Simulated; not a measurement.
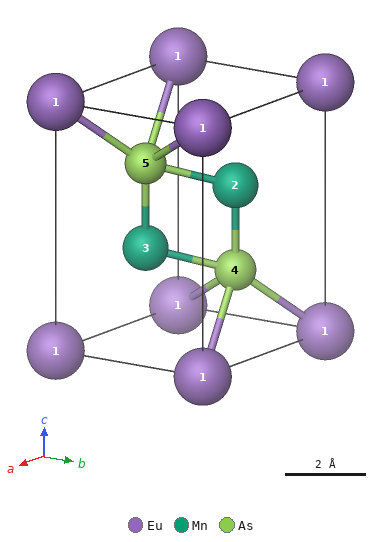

*The structure as given in the input (ball-and-stick view of the cell of the calculation, seen at an oblique angle; atoms are numbered from 1 in the order of the input). An atom can appear more than once, as a periodic image.*

Near neighbours in the periodic cell (some may lie outside the picture): Eu has 6 As at 3.01 Å; Mn has 4 As at 2.41 to 2.44 Å; As has 3 Eu at 3.01 Å and 4 Mn at 2.41 to 2.44 Å.

## EuMn₂As₂: single-point calculation (part 1 of 2)

- system: EuMn₂As₂ (P-3m1, 5 atoms in the cell)
- method: DFT, PBE, plane waves, PAW, spin-polarised

The structure derives from an entry of the Crystallography Open Database. Figures and captions count atoms from 1; the log counts them from 0 in places.

What the program printed:
```
Engine: dft, aarch64-unknown-linux-gnu
Pseudopotentials: kind: paw
Pseudopotential: Eu, paw, valence charge 17, recommended cutoff 420 eV (normal), Eu.paw
Pseudopotential: Mn, paw, valence charge 15, recommended cutoff 420 eV (normal), Mn.paw
Pseudopotential: As, paw, valence charge 15, recommended cutoff 420 eV (normal), As.paw
Functional definition: PBE
  parameter kappa = 0.804
  parameter beta = 0.06672455060314922
  exchange = pbe_x(kappa = kappa, mu = beta*pi^2/3)
  correlation = pbe_c(beta = beta)
Crystal: 5 atoms, lattice volume = 97.520 Å³
Basis set: ecut = 420 eV, 1943 PW (Γ), exchange–correlation on 54×54×96 points (8 copies of the dense FFT grid, shifted against one another)
Bands: 56, of which v1, the nominal top of the filled ones, is band 39 counted from 1 (38 counted from 0)
Symmetry: 12 space group operations
Space group: P-3m1 (ITA 164), of the structure as read, at distance tolerance 4.6e-5 Å
Magnetic group: BNS 164.85 (UNI 1315), of the structure as read, at distance tolerance 4.6e-5 Å
k-points: 43 of 324
Non-local potential: Eu, projectors of the file, l = 0: 3, l = 1: 2, l = 2: 2, l = 3: 3
Non-local potential: Mn, projectors of the file, l = 0: 3, l = 1: 2, l = 2: 3, l = 3: 1
Non-local potential: As, projectors of the file, l = 0: 2, l = 1: 2, l = 2: 3, l = 3: 1
PAW form: soft (Blöchl's): semilocal exchange-correlation on the pseudo side does not see the compensation charge
PAW one-centre angular grid: Eu, 590 points (default); XC on 64 Gauss nodes
PAW one-centre angular grid: Mn, 590 points (default); XC on 64 Gauss nodes
PAW one-centre angular grid: As, 590 points (default); XC on 64 Gauss nodes
Initial density: superposition of atomic densities (chi_scale 0.1, normalization cell)
Starting moments: Σ|m| = 16.03 μB on 3 of 5 sites
Initial wavefunctions: pseudopotential atomic-orbital guess
Functional: x = pbe(κ = 0.804, μ = 0.2195149727645171), c = pbe(β = 0.06672455060314922)
SCF iter   1: F=—  HF=-26275.719252 eV  |F-HF|=—  |Δ(HF+E_count)|=         —  Δρ=1.91e-1 (↑1.91e-1 ↓1.59e-1)  dr2=2.89e0  dr2_m=2.70e1  M=13.920 μB ∫|m|=14.358 μB  β_m=0.30  ethr=3.10e-3  ⟨swp⟩=5.6  Hψ=16369  notcnv=0
preconditioner: auto → Kerker (q_TF=auto, 2.623 Å⁻¹)  [metal: Δε(μ)=0.002 eV  Ē_g=9.548 eV  σ=0.005 eV  W_gap=0.34  n_scr=34 (ndim 8)  ℏωp=23.5 eV  f_vac=0.000  D(μ)=13.56/eV (n_scr^D=208)]
spin=Collinear: Kerker preconditioning applied to the charge; magnetization (m = ρ↑ − ρ↓) channel mixes plain (no charge-response kernel on spin).
SCF iter   2: F=—  HF=-26277.237525 eV  |F-HF|=—  |Δ(HF+E_count)|=    1.52e0  S|Δr|=    0.00e0  Δρ=1.17e-1 (↑9.86e-2 ↓1.17e-1)  dr2=2.26e0  dr2_m=1.03e1  M=12.946 μB ∫|m|=13.450 μB  β_m=0.30  ethr=3.10e-3  ⟨swp⟩=3.1  Hψ=8600  notcnv=0  defer=444
preconditioner: auto → Resta (q_TF=auto, 2.623 Å⁻¹)  ε∞=7.0  [insulator: Δε(μ)=0.008 eV  Ē_g=9.599 eV  σ=0.005 eV  W_gap=0.61  n_scr=34 (ndim 8)  ℏωp=23.5 eV  f_vac=0.000  D(μ)=7.91/eV (n_scr^D=98)  ε∞_Penn≈7.0]
spin=Collinear: Resta preconditioning applied to the charge; magnetization (m = ρ↑ − ρ↓) channel mixes plain (no charge-response kernel on spin).
SCF iter   3: F=—  HF=-26278.220240 eV  |F-HF|=—  |Δ(HF+E_count)|=   9.83e-1  S|Δr|=    0.00e0  Δρ=1.17e-1 (↑1.17e-1 ↓7.77e-2)  dr2=2.02e0  dr2_m=8.34e0  M=13.549 μB ∫|m|=14.054 μB  β_m=0.30  ethr=2.94e-3  ⟨swp⟩=2.2  Hψ=5890  notcnv=0  defer=444
SCF iter   4: F=—  HF=-26278.507407 eV  |F-HF|=—  |Δ(HF+E_count)|=   2.87e-1  S|Δr|=    0.00e0  Δρ=7.37e-2 (↑7.37e-2 ↓5.82e-2)  dr2=4.30e-1  dr2_m=3.84e0  M=13.059 μB ∫|m|=13.635 μB  β_m=0.30  ethr=2.63e-3  ⟨swp⟩=2.6  Hψ=6451  notcnv=0  defer=467
SCF iter   5: F=—  HF=-26278.913114 eV  |F-HF|=—  |Δ(HF+E_count)|=   4.06e-1  S|Δr|=    0.00e0  Δρ=5.71e-2 (↑5.71e-2 ↓5.48e-2)  dr2=9.76e0  dr2_m=8.74e-1  M=11.719 μB ∫|m|=12.273 μB  β_m=0.30  ethr=5.58e-4  ⟨swp⟩=3.4  Hψ=9577  notcnv=0  defer=417
SCF iter   6: F=—  HF=-26278.875704 eV  |F-HF|=—  |Δ(HF+E_count)|=   3.74e-2  S|Δr|=    0.00e0  Δρ=6.18e-2 (↑6.18e-2 ↓3.76e-2)  dr2=8.52e-1  dr2_m=2.20e0  M=12.796 μB ∫|m|=13.410 μB  β_m=0.30  ethr=5.58e-4  ⟨swp⟩=3.3  Hψ=9712  notcnv=0  defer=477
SCF iter   7: F=—  HF=-26279.042562 eV  |F-HF|=—  |Δ(HF+E_count)|=   1.67e-1  S|Δr|=    0.00e0  Δρ=5.79e-2 (↑5.79e-2 ↓2.54e-2)  dr2=1.33e0  dr2_m=1.54e0  M=12.728 μB ∫|m|=13.355 μB  β_m=0.30  ethr=5.58e-4  ⟨swp⟩=2.1  Hψ=6354  notcnv=0  defer=439
SCF iter   8: F=—  HF=-26278.989831 eV  |F-HF|=—  |Δ(HF+E_count)|=   5.27e-2  S|Δr|=    0.00e0  Δρ=4.02e-2 (↑4.02e-2 ↓1.91e-2)  dr2=5.53e-1  dr2_m=7.78e-1  M=12.508 μB ∫|m|=13.148 μB  β_m=0.30  ethr=5.58e-4  ⟨swp⟩=2.6  Hψ=6161  notcnv=0  defer=439
SCF iter   9: F=—  HF=-26278.987708 eV  |F-HF|=—  |Δ(HF+E_count)|=   2.12e-3  S|Δr|=    0.00e0  Δρ=2.79e-2 (↑2.79e-2 ↓1.45e-2)  dr2=2.34e-1  dr2_m=3.95e-1  M=12.376 μB ∫|m|=13.018 μB  β_m=0.30  ethr=5.58e-4  ⟨swp⟩=2.3  Hψ=5953  notcnv=0  defer=439
SCF iter  10: F=—  HF=-26278.990781 eV  |F-HF|=—  |Δ(HF+E_count)|=   3.07e-3  S|Δr|=    0.00e0  Δρ=1.65e-2 (↑1.65e-2 ↓1.08e-2)  dr2=5.09e-2  dr2_m=1.65e-1  M=12.333 μB ∫|m|=12.951 μB  β_m=0.30  ethr=3.04e-4  ⟨swp⟩=2.3  Hψ=5583  notcnv=0  defer=443
SCF iter  11: F=—  HF=-26279.000848 eV  |F-HF|=—  |Δ(HF+E_count)|=   1.01e-2  S|Δr|=    0.00e0  Δρ=1.34e-2 (↑1.34e-2 ↓8.19e-3)  dr2=4.14e-2  dr2_m=1.03e-1  M=12.279 μB ∫|m|=12.896 μB  β_m=0.30  ethr=6.61e-5  ⟨swp⟩=2.1  Hψ=5073  notcnv=0  defer=447
Mixer restart at iter 11: flushing history
spin-set hold released at iteration 11 (site moments contracting): the magnetisation degrees of freedom join the quasi-Newton model from the next iteration; the mixer history was flushed
SCF iter  12: F=—  HF=-26279.026225 eV  |F-HF|=—  |Δ(HF+E_count)|=   2.54e-2  S|Δr|=    0.00e0  Δρ=1.55e-2 (↑1.55e-2 ↓1.30e-2)  dr2=5.33e-1  dr2_m=9.42e-2  M=11.831 μB ∫|m|=12.480 μB  β_m=0.16  ethr=5.38e-5  ⟨swp⟩=3.2  Hψ=7476  notcnv=0  defer=447  recentre
SCF iter  13: F=—  HF=-26279.014309 eV  |F-HF|=—  |Δ(HF+E_count)|=   1.19e-2  S|Δr|=    0.00e0  Δρ=1.56e-2 (↑1.56e-2 ↓5.66e-3)  dr2=1.35e-1  dr2_m=9.92e-2  M=12.298 μB ∫|m|=12.910 μB  β_m=0.02  ethr=5.38e-5  ⟨swp⟩=3.2  Hψ=8205  notcnv=0  defer=476
SCF iter  14: F=—  HF=-26279.012161 eV  |F-HF|=—  |Δ(HF+E_count)|=   2.15e-3  S|Δr|=    0.00e0  Δρ=9.12e-3 (↑9.12e-3 ↓7.62e-3)  dr2=4.62e-3  dr2_m=6.21e-2  M=12.089 μB ∫|m|=12.730 μB  β_m=0.06  ethr=5.38e-5  ⟨swp⟩=2.3  Hψ=5824  notcnv=0  defer=475
SCF iter  15: F=—  HF=-26279.019694 eV  |F-HF|=—  |Δ(HF+E_count)|=   7.53e-3  S|Δr|=    0.00e0  Δρ=1.11e-2 (↑1.11e-2 ↓5.65e-3)  dr2=4.48e-2  dr2_m=6.14e-2  M=12.082 μB ∫|m|=12.726 μB  β_m=0.20  ethr=6.00e-6  ⟨swp⟩=2.5  Hψ=7241  notcnv=0  defer=475
SCF iter  16: F=—  HF=-26279.033604 eV  |F-HF|=—  |Δ(HF+E_count)|=   1.39e-2  S|Δr|=    0.00e0  Δρ=5.37e-3 (↑5.37e-3 ↓3.03e-3)  dr2=1.70e-2  dr2_m=1.36e-2  M=11.872 μB ∫|m|=12.522 μB  β_m=0.67  ethr=6.00e-6  ⟨swp⟩=2.5  Hψ=9045  notcnv=0  defer=475
SCF iter  17: F=—  HF=-26279.034690 eV  |F-HF|=—  |Δ(HF+E_count)|=   1.09e-3  S|Δr|=    0.00e0  Δρ=3.51e-3 (↑3.51e-3 ↓3.11e-3)  dr2=1.85e-3  dr2_m=8.78e-3  M=11.827 μB ∫|m|=12.466 μB  β_m=0.73  ethr=6.00e-6  ⟨swp⟩=2.6  Hψ=7638  notcnv=0  defer=475
SCF iter  18: F=—  HF=-26279.035697 eV  |F-HF|=—  |Δ(HF+E_count)|=   1.01e-3  S|Δr|=    0.00e0  Δρ=3.77e-3 (↑3.77e-3 ↓2.57e-3)  dr2=8.00e-3  dr2_m=7.21e-3  M=11.827 μB ∫|m|=12.462 μB  β_m=0.87  ethr=2.41e-6  ⟨swp⟩=2.5  Hψ=6906  notcnv=0  defer=469
SCF iter  19: F=—  HF=-26279.036268 eV  |F-HF|=—  |Δ(HF+E_count)|=   5.71e-4  S|Δr|=    0.00e0  Δρ=3.93e-3 (↑3.93e-3 ↓1.89e-3)  dr2=1.22e-2  dr2_m=5.94e-3  M=11.827 μB ∫|m|=12.456 μB  β_m=0.22  ethr=2.41e-6  ⟨swp⟩=2.0  Hψ=5647  notcnv=0  defer=474
SCF iter  20: F=—  HF=-26279.036356 eV  |F-HF|=—  |Δ(HF+E_count)|=   8.83e-5  S|Δr|=    0.00e0  Δρ=1.71e-3 (↑1.71e-3 ↓1.37e-3)  dr2=1.22e-3  dr2_m=1.91e-3  M=11.792 μB ∫|m|=12.418 μB  β_m=0.70  ethr=2.41e-6  ⟨swp⟩=2.8  Hψ=7249  notcnv=0  defer=474
SCF iter  21: F=—  HF=-26279.037397 eV  |F-HF|=—  |Δ(HF+E_count)|=   1.04e-3  S|Δr|=    0.00e0  Δρ=1.24e-3 (↑1.24e-3 ↓3.97e-4)  dr2=2.82e-3  dr2_m=2.81e-4  M=11.749 μB ∫|m|=12.368 μB  β_m=0.80  ethr=1.58e-6  ⟨swp⟩=2.5  Hψ=6874  notcnv=0  defer=474
SCF iter  22: F=—  HF=-26279.037419 eV  |F-HF|=—  |Δ(HF+E_count)|=   2.23e-5  S|Δr|=    0.00e0  Δρ=3.26e-4 (↑3.26e-4 ↓1.34e-4)  dr2=1.76e-4  dr2_m=2.61e-5  M=11.735 μB ∫|m|=12.354 μB  β_m=0.79  ethr=1.58e-6  ⟨swp⟩=2.8  Hψ=7070  notcnv=0  defer=474
SCF iter  23: F=—  HF=-26279.037430 eV  |F-HF|=—  |Δ(HF+E_count)|=   1.12e-5  S|Δr|=    0.00e0  Δρ=2.63e-4 (↑2.63e-4 ↓7.45e-5)  dr2=7.64e-5  dr2_m=1.73e-5  M=11.734 μB ∫|m|=12.355 μB  β_m=0.86  ethr=2.29e-7  ⟨swp⟩=2.3  Hψ=7747  notcnv=0  defer=474
SCF iter  24: F=—  HF=-26279.037438 eV  |F-HF|=—  |Δ(HF+E_count)|=   7.55e-6  S|Δr|=    0.00e0  Δρ=8.00e-5 (↑8.00e-5 ↓4.29e-5)  dr2=5.68e-6  dr2_m=2.31e-6  M=11.734 μB ∫|m|=12.355 μB  β_m=0.93  ethr=9.92e-8  ⟨swp⟩=1.7  Hψ=5026  notcnv=0  defer=474
SCF iter  25: F=—  HF=-26279.037439 eV  |F-HF|=—  |Δ(HF+E_count)|=   1.16e-6  S|Δr|=    0.00e0  Δρ=4.71e-5 (↑4.71e-5 ↓1.54e-5)  dr2=2.08e-6  dr2_m=6.43e-7  M=11.734 μB ∫|m|=12.355 μB  β_m=0.75  ethr=7.38e-9  ⟨swp⟩=2.0  Hψ=7096  notcnv=0  defer=474
SCF iter  26: F=—  HF=-26279.037439 eV  |F-HF|=—  |Δ(HF+E_count)|=   2.01e-7  S|Δr|=    0.00e0  Δρ=2.48e-5 (↑2.48e-5 ↓8.04e-6)  dr2=5.61e-7  dr2_m=1.79e-7  M=11.734 μB ∫|m|=12.355 μB  β_m=0.88  ethr=2.70e-9  ⟨swp⟩=2.0  Hψ=6543  notcnv=0  defer=474
iter 27 met the thresholds in force, and the SCF goes on: an eigenvalue changes by 1.72 meV, over its tolerance of 0.50 meV (output.eigenvalues, Limitations)
SCF iter  27: F=-26279.037439 eV  HF=-26279.037439 eV  |F-HF|=6.97e-8  |Δ(HF+E_count)|=   2.25e-8  S|Δr|=    0.00e0  Δρ=8.74e-6 (↑8.74e-6 ↓3.47e-6)  dr2=7.45e-8  dr2_m=2.23e-8  M=11.734 μB ∫|m|=12.355 μB  β_m=0.89  ethr=1.30e-10  ⟨swp⟩=10.0  Hψ=22073  notcnv=0
iter 28 met the thresholds in force, and the SCF goes on: an eigenvalue changes by 1.43 meV, over its tolerance of 0.50 meV (output.eigenvalues, Limitations)
SCF iter  28: F=-26279.037439 eV  HF=-26279.037439 eV  |F-HF|=5.53e-8  |Δ(HF+E_count)|=   4.23e-9  S|Δr|=    0.00e0  Δρ=6.87e-6 (↑6.87e-6 ↓1.11e-6)  dr2=5.52e-8  dr2_m=1.15e-8  M=11.734 μB ∫|m|=12.355 μB  β_m=1.00  ethr=9.68e-11  ⟨swp⟩=2.7  Hψ=13582  notcnv=0
Mixer restart at iter 28: flushing history
SCF iter  29: F=-26279.037417 eV  HF=-26279.037440 eV  |F-HF|=2.29e-5  |Δ(HF+E_count)|=   1.06e-6  S|Δr|=    0.00e0  Δρ=1.08e-4 (↑1.08e-4 ↓1.92e-5)  dr2=2.23e-5  dr2_m=2.21e-6  M=11.734 μB ∫|m|=12.356 μB  β_m=1.00  ethr=7.16e-11  ⟨swp⟩=2.7  Hψ=7721  notcnv=0  κ⁻¹=1.0e0(r=1)
SCF iter  30: F=-26279.037439 eV  HF=-26279.037439 eV  |F-HF|=1.42e-7  |Δ(HF+E_count)|=   1.05e-6  S|Δr|=    0.00e0  Δρ=4.93e-6 (↑4.33e-6 ↓4.93e-6)  dr2=1.51e-7  dr2_m=6.53e-10  M=11.734 μB ∫|m|=12.355 μB  β_m=1.00  ethr=7.16e-11  ⟨swp⟩=2.6  Hψ=7784  notcnv=0  κ⁻¹=1.1e-3(r=2)
SCF iter  31: F=-26279.037439 eV  HF=-26279.037439 eV  |F-HF|=9.30e-9  |Δ(HF+E_count)|=   1.13e-8  S|Δr|=    0.00e0  Δρ=2.62e-6 (↑2.62e-6 ↓2.15e-7)  dr2=9.70e-9  dr2_m=1.49e-9  M=11.734 μB ∫|m|=12.355 μB  ethr=7.16e-11  ⟨swp⟩=3.5  Hψ=11968  notcnv=0
SCF 1 converged in 31 iterations: F = -26279.037439 eV  dr2 = 9.70e-9
  greatest PAW one-centre occupation: 1.001 electrons in one spin orbital (limit 2), on the Mn atom at site 2 (counted from 0), in its partial waves of l = 1
```

Time and hardware: the run behind this (5 atoms in its input) took 9.5 s (wall time) on 8 threads of Arm Neoverse V2, with a peak memory of 0.8 GiB. Command: `dft run input.yaml --threads 8 --pin off --max-ram 14336MiB --backend cpu --events-out ev --progress --plain --runs-dir out`. The host was shared, so the time is rough. The program was a development build.
